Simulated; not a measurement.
# Sr_i in SrCl₂ by PBEsol and r²SCAN

A Sr interstitial, placed in a void with 8 neighbours (Sr_i) in SrCl₂ (Fm3̄m), in a supercell of 54 atoms, run with PBEsol and with r²SCAN, both on PBEsol geometries, the first with 2 × 2 × 2 k-points, the second with 1 × 1 × 1 k-points. Chemical potentials are those of the pure elements in each functional. For Sr this is the Sr-rich limit, where the defect costs the least; other conditions shift all charge states alike. Each panel has its own valence edge at zero. The table lists the levels that lie inside the gap in both.

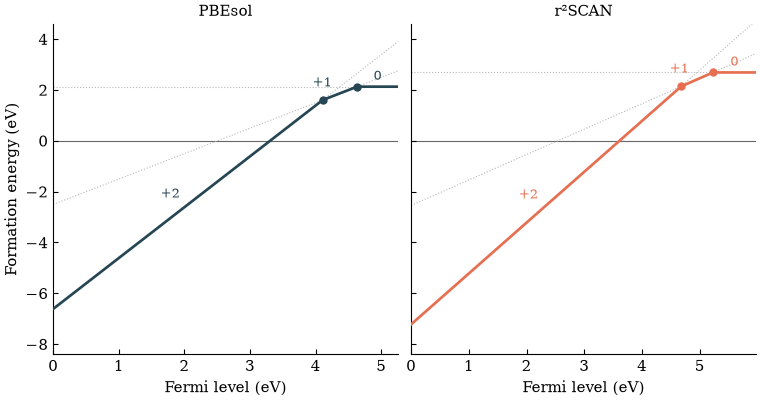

| level above the valence edge (eV) | PBEsol | r²SCAN |
| --- | --- | --- |
| ε(+2/+1) | 4.11 | 4.68 |
| ε(+1/0) | 4.63 | 5.23 |
| gap | 5.25 | 5.97 |

The gap opens from 5.25 eV in PBEsol to 5.97 eV in r²SCAN. Through the gap the lowest state goes +2 → +1 → 0 in both. Of the levels inside both gaps, counted from each one's valence edge, ε(+1/0) moves the most, up by 0.60 eV. Under these conditions the neutral defect costs 2.13 eV in PBEsol and 2.68 eV in r²SCAN. The k-points differ too, so differences of a tenth of an eV needn't come from the functional. Charge states from +2 to −1 were run. Charges whose carriers would sit in a band of the host aren't drawn. Only this site was run; in some charge states another one may be lower. Where a line runs below zero the crystal would take up the defect until the Fermi level has moved. Dotted lines continue the other charge states.

Values given without a source come from calculations.

Measured cost of this study's runs, whether or not they are used above, all on 4 threads of Arm Neoverse V2, shared host:

| run | level | formula | atoms | charge | k-mesh | cutoff | runs | wall time |
| --- | --- | --- | --- | --- | --- | --- | --- | --- |
| relaxation of atoms | PBEsol, spin-polarised | Sr19Cl36 | 55 | -1 to +1 | 1×1×1 | 420 eV | 3 | 2.2 to 3.9 min each |
| relaxation of atoms | PBEsol | Sr19Cl36 | 55 | 0 to +2 | 1×1×1 | 420 eV | 2 | 57 s to 1.9 min each |
| relaxation of atoms | PBEsol | SrCl2 | 27 | 0 | 2×1×1 | 420 eV | 1 | 6.1 s |
| SCF and bands | PBEsol | SrCl2 | 3 | 0 | 7×7×7 | 420 eV | 2 | 1.1 to 1.3 s each |
| SCF and fields at the nuclei, from a saved state | PBEsol, spin-polarised | Sr19Cl36 | 55 | -1 to +1 | 2×2×2 | 420 eV | 3 | 3.8 to 5.5 min each |
| SCF, from a saved state | PBEsol | Sr19Cl36 | 55 | 0 to +2 | 2×2×2 | 420 eV | 5 | 1.9 to 3.4 min each |
| SCF | PBEsol | SrCl2 | 27 | 0 | 4×2×2 | 420 eV | 1 | 15 s |
| place-levels (post-processing) | PBEsol | Sr19Cl36 | 55 | 0 | – | – | 1 | 0.48 s |
| SCF and fields at the nuclei | r2SCAN, spin-polarised | Sr19Cl36 | 55 | -1 to +1 | 1×1×1 | 500 eV | 3 | 2.5 to 2.8 min each |
| SCF | r2SCAN | Sr19Cl36 | 55 | 0 to +2 | 1×1×1 | 500 eV | 2 | 46 s to 1.8 min each |
| SCF and bands | r2SCAN | SrCl2 | 3 | 0 | 2×3×3 | 500 eV | 1 | 5.8 s |
| place-levels (post-processing) | r2SCAN | Sr19Cl36 | 55 | 0 | – | – | 1 | 0.27 s |

Each time is that of one step. Some steps read the files of earlier runs, which need not all be listed here.
